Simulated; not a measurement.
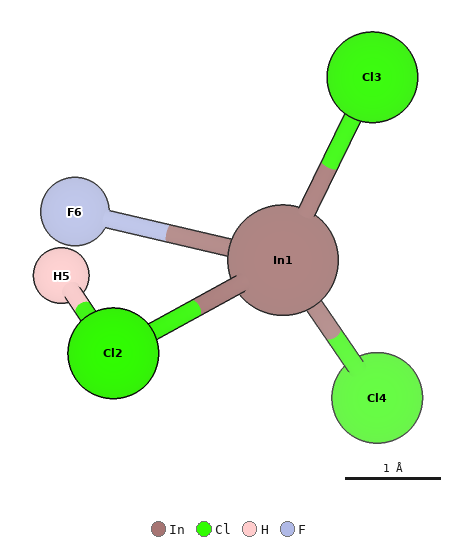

**Figure 1.** The starting structure (ball-and-stick view, seen at a tilt; atoms are numbered from 1 in the order of the input). Sticks mark near contacts. Bond lengths as drawn: Cl–H 1.54 Å, Cl–In 2.29 to 2.47 Å and F–In 2.37 Å.

## Run report: InHCl₃F, geometry relaxation

The run: geometry relaxation of InHCl₃F. Method and program: RKS PBE0-D4/def2-SVP.

The input holds or restrains some coordinates. Forces given for the steps count only the free coordinates. Figures and captions count atoms from 1; the log counts them from 0 in places.

**Log**
```
Functional definition: PBE0
  name "PBE0"
  cite "Adamo & Barone, J. Chem. Phys. 110, 6158 (1999) doi:10.1063/1.478522"
  cite "Perdew, Burke & Ernzerhof, Phys. Rev. Lett. 77, 3865 (1996) doi:10.1103/PhysRevLett.77.3865"
  parent pbe
  parameter a = 0.25
  parameter kappa = 0.804
  parameter beta = 0.06672455060314922
  exchange = (1 - a)*pbe_x(kappa = kappa, mu = beta*pi^2/3) + a*exact_x
  correlation = pbe_c(beta = beta)
1070 factors; integrals over basis functions are off by at most 3.0e-4 eV
mean field evaluation 1: about -45447.4011 eV, gradient 3.6e1 eV
mean field evaluation 2: about -45442.5454 eV, gradient 6.5e1 eV
mean field evaluation 4: about -45450.0087 eV, gradient 2.0e0 eV
mean field evaluation 8: about -45450.0503 eV, gradient 6.9e-2 eV
mean field evaluation 16: about -45450.0503 eV, gradient 1.0e-5 eV
mean field -45450.05033039 eV, -1670.2585424913 hartree, gradient 1.0e-5 eV, S^2 0.000000; 0 other end points of the search recorded, 0 dependent functions left out
the calculation of the forces begins
reference -45450.05036638 eV, -1670.2585438140 hartree; 41, 41 occupied and 58, 58 virtual orbitals, 1070 factors
relax step   1: F+E_penalty+E_count = -45450.21178472 eV  Δ(F+E_penalty+E_count) = +0.000e0 eV  max|allowed force component| = 3.295e-1 eV/Å  Δτ_max = 0.0000 Å  (27 SCF iters, accepted)
  distance In 0 - F 5 held at 2.372398 Å   reaction = +1.1599e0 eV/Å
  distance Cl 1 - H 4 held at 1.535178 Å   reaction = -9.6417e-1 eV/Å
  distance In 0 - Cl 1 held at 2.468334 Å   reaction = -5.6091e-2 eV/Å
  distance H 4 - F 5 held at 1.189498 Å   reaction = +1.5678e0 eV/Å
these checks for a lower state are left out or cut short: starts, cluster_reference, orbital_swaps, neighbouring_geometries, increment
1070 factors; integrals over basis functions are off by at most 2.8e-4 eV
mean field -45450.06258754 eV, -1670.2589929332 hartree, gradient 1.2e-5 eV, S^2 0.000000; 0 other end points of the search recorded, 0 dependent functions left out
the calculation of the forces begins
reference -45450.06262348 eV, -1670.2589942538 hartree; 41, 41 occupied and 58, 58 virtual orbitals, 1070 factors
relax step   2: F+E_penalty+E_count = -45450.22287075 eV  Δ(F+E_penalty+E_count) = -1.109e-2 eV  max|allowed force component| = 5.866e-2 eV/Å  Δτ_max = 0.0400 Å  (31 SCF iters, accepted)
  distance In 0 - F 5 held at 2.372398 Å   reaction = +1.0640e0 eV/Å
  distance Cl 1 - H 4 held at 1.535178 Å   reaction = -9.4877e-1 eV/Å
  distance In 0 - Cl 1 held at 2.468334 Å   reaction = -1.9176e-1 eV/Å
  distance H 4 - F 5 held at 1.189498 Å   reaction = +1.5507e0 eV/Å
these checks for a lower state are left out or cut short: starts, cluster_reference, orbital_swaps, neighbouring_geometries, increment
1070 factors; integrals over basis functions are off by at most 2.8e-4 eV
mean field -45450.06311770 eV, -1670.2590124164 hartree, gradient 1.2e-5 eV, S^2 0.000000; 0 other end points of the search recorded, 0 dependent functions left out
the calculation of the forces begins
reference -45450.06315365 eV, -1670.2590137374 hartree; 41, 41 occupied and 58, 58 virtual orbitals, 1070 factors
relax step   3: F+E_penalty+E_count = -45450.22370814 eV  Δ(F+E_penalty+E_count) = -8.374e-4 eV  max|allowed force component| = 1.070e-2 eV/Å  Δτ_max = 0.0084 Å  (32 SCF iters, accepted)
  distance In 0 - F 5 held at 2.372398 Å   reaction = +1.0780e0 eV/Å
  distance Cl 1 - H 4 held at 1.535178 Å   reaction = -9.4356e-1 eV/Å
  distance In 0 - Cl 1 held at 2.468334 Å   reaction = -1.6856e-1 eV/Å
  distance H 4 - F 5 held at 1.189498 Å   reaction = +1.5431e0 eV/Å
1070 factors; integrals over basis functions are off by at most 2.8e-4 eV
mean field evaluation 32: about -45450.0631 eV, gradient 1.2e-5 eV
```

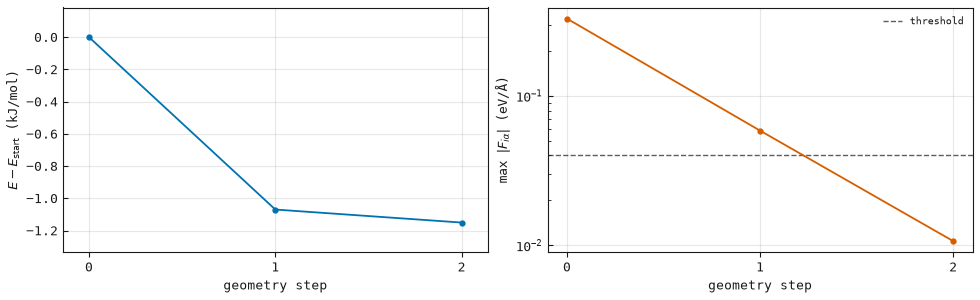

**Figure 2.** Progress of the restrained relaxation, step by step (the first geometry is step 0 here and step 1 in the log).

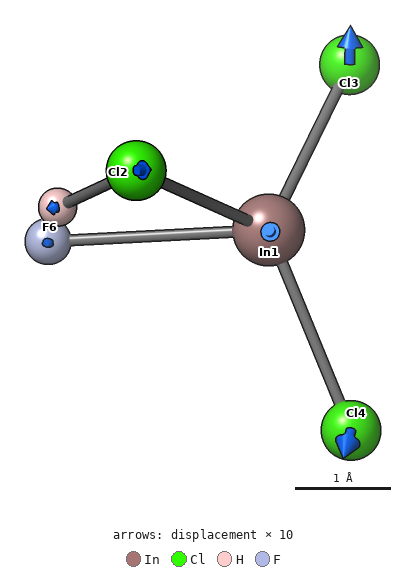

**Figure 3.** The starting structure with the displacements as blue arrows, magnified 10 times (ball-and-stick view, seen at a tilt). The two geometries are laid on each other by the best rigid fit. The energy falls by 1.15 kJ/mol in 2 geometry steps. Largest force component: 0.33 eV/Å at the start, 0.011 eV/Å at the end. The atom that moves furthest after the best rigid fit is Cl3 (0.043 Å). Largest moves by element: Cl 0.043 Å, In 0.024 Å, H 0.014 Å, F 0.009 Å. Among the contacts that change: In1–Cl3 2.290 → 2.311 Å. Among the angles that change: Cl3–In1–Cl4 125.5° → 127.6°. (Atoms are counted from 1 in the order of the input.)

```
mean field -45450.06311770 eV, -1670.2590124164 hartree, gradient 1.2e-5 eV, S^2 0.000000; 1 other end points of the search recorded, 0 dependent functions left out
the calculation of the forces begins
reference -45450.06315365 eV, -1670.2590137374 hartree; 41, 41 occupied and 58, 58 virtual orbitals, 1070 factors
Total energy: -45450.22374409 eV, -1670.2649153272 hartree
Atom 0 at    -0.715507    -0.186695    -0.056457 Å, force     0.803750     0.358403    -0.519458 eV/Å
Atom 1 at     1.115564    -0.094292     1.596213 Å, force    -0.164334    -0.295445     0.958209 eV/Å
Atom 2 at    -1.106739    -2.294511    -0.920604 Å, force     0.003389     0.007566     0.010699 eV/Å
Atom 3 at    -2.205879     1.573253     0.099708 Å, force     0.009333    -0.007293     0.002001 eV/Å
Atom 4 at     1.573600     0.387319     0.212368 Å, force    -0.022142     0.593864    -2.333581 eV/Å
Atom 5 at     1.338862     0.614827    -0.931329 Å, force    -0.629996    -0.657095     1.882130 eV/Å
Dipole moment:    -0.024657    -0.066565     0.232326 e Å
```

**Trajectory as extended XYZ (Å, eV, eV/Å), 3 frames, from step=1 to step=3**
```
6
Properties=species:S:1:pos:R:3:forces:R:3 step=1 energy=-45450.21178
In   -0.7060   -0.1869   -0.0346    0.9846   0.3868  -0.4799
Cl    1.1333   -0.0859    1.6084   -0.1902  -0.2846   0.9018
Cl   -1.1209   -2.2546   -0.9283   -0.0312  -0.3295  -0.0982
Cl   -2.2075    1.5387    0.0807   -0.2002   0.2787   0.0541
H     1.5616    0.3808    0.2100    0.1046   0.6270  -2.3654
F     1.3394    0.6078   -0.9363   -0.6676  -0.6784   1.9876
6
Properties=species:S:1:pos:R:3:forces:R:3 step=2 energy=-45450.22287
In   -0.7155   -0.1880   -0.0490    0.7715   0.3562  -0.5536
Cl    1.1211   -0.0903    1.5973   -0.1700  -0.3016   0.9782
Cl   -1.1115   -2.2935   -0.9274    0.0158   0.0587   0.0425
Cl   -2.2127    1.5726    0.0956    0.0505  -0.0529   0.0067
H     1.5812    0.3879    0.2130   -0.0674   0.5831  -2.3488
F     1.3373    0.6112   -0.9296   -0.6004  -0.6435   1.8751
6
Properties=species:S:1:pos:R:3:forces:R:3 step=3 energy=-45450.22371
In   -0.7155   -0.1867   -0.0565    0.8037   0.3584  -0.5195
Cl    1.1156   -0.0943    1.5962   -0.1643  -0.2954   0.9582
Cl   -1.1067   -2.2945   -0.9206    0.0034   0.0076   0.0107
Cl   -2.2059    1.5733    0.0997    0.0093  -0.0073   0.0020
H     1.5736    0.3873    0.2124   -0.0221   0.5939  -2.3336
F     1.3389    0.6148   -0.9313   -0.6300  -0.6571   1.8821
```

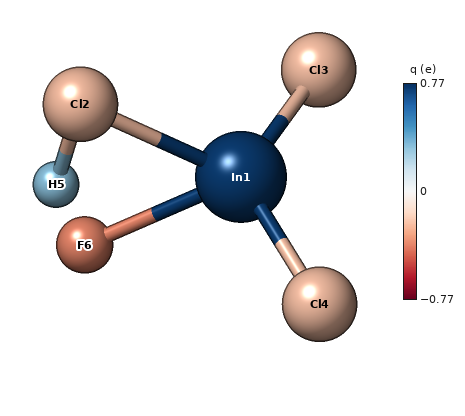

**Figure 4.** Mulliken charges, as the colour of each atom (ball-and-stick view, seen at a tilt; atoms are numbered from 1 in the order of the input). By element: In +0.73, Cl −0.23 to −0.22, H +0.32 and F −0.37 e.

This output came from the following input.

**Input file**
```yaml
crystal:
  periodic: [false, false, false]
  atoms:
    - {symbol: In, position_ang: [-0.706000, -0.186900, -0.034600]}
    - {symbol: Cl, position_ang: [1.133300, -0.085900, 1.608400]}
    - {symbol: Cl, position_ang: [-1.120900, -2.254600, -0.928300]}
    - {symbol: Cl, position_ang: [-2.207500, 1.538700, 0.080700]}
    - {symbol: H, position_ang: [1.561600, 0.380800, 0.210000]}
    - {symbol: F, position_ang: [1.339400, 0.607800, -0.936300]}
basis:
  gaussian: {orbitals: def2-SVP}
hamiltonian: {xc: pbe0, dispersion: d4}
relax: {f_tol: 0.04, max_steps: 150, escape_saddle: false, constraints: [{distance: [0, 5]}, {distance: [1, 4]}, {distance: [0, 1]}, {distance: [4, 5]}]}
```

Launched with:
```bash
dft run in.yaml --threads 8 --pin off --events-out ev --progress --plain --max-ram 19148MiB
```

**Results in brief**

| quantity | value |
| --- | --- |
| outcome | converged under the restraints of the input |
| total energy | −45450.2237 eV |
| mean-field energy | −45450.0632 eV |
| dispersion energy | −0.1606 eV |
| SCF solution under orbital rotations | stable |
| largest force (length of the vector) at the end, held atoms and coordinates included | 2.408 eV/Å |
| dipole moment | 1.17 D |
| hardware | 8 threads of Arm Neoverse V2, 23 GiB of memory available, shared host |
| wall time | 3.3 s (CPU time 21 s) |
| peak memory | 0.26 GiB |
